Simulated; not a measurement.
# In₂Au: phonons at three volumes

In₂Au, cubic, space group Fm3̄m (No. 225); a = 6.538 Å. Phonons computed with PBEsol in the unnamed code at this volume V and at 0.97 and 1.03 V.

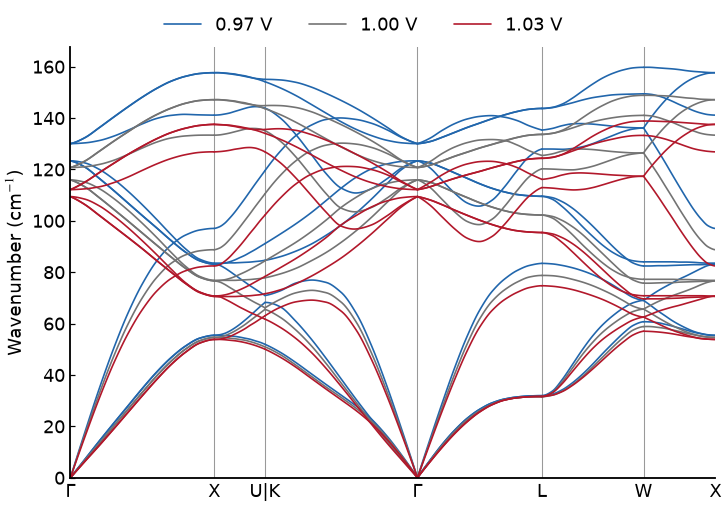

From 97 to 103 % of the volume the highest frequency goes from 160 cm⁻¹ to 139 cm⁻¹. Every branch softens as the crystal expands.

Measured cost of this study's runs, whether or not they are used above (unnamed code, PBEsol, In2Au, 3 atoms, cutoff 420 eV), all on 4 threads of Arm Neoverse V2, shared host:

| run | k-mesh | q-mesh | runs | wall time |
| --- | --- | --- | --- | --- |
| SCF | 6×6×6 | – | 1 | 0.7 s |
| cell relaxation | 12×12×12 | – | 2 | 7.2 to 7.3 s each |
| DFPT phonons | 12×12×12 | – | 1 | 23 s |
| DFPT phonons | 12×12×12 | 4×4×4 | 3 | 12 to 13 min each |
| SCF | 12×12×12 | – | 2 | 1.8 to 2.2 s each |
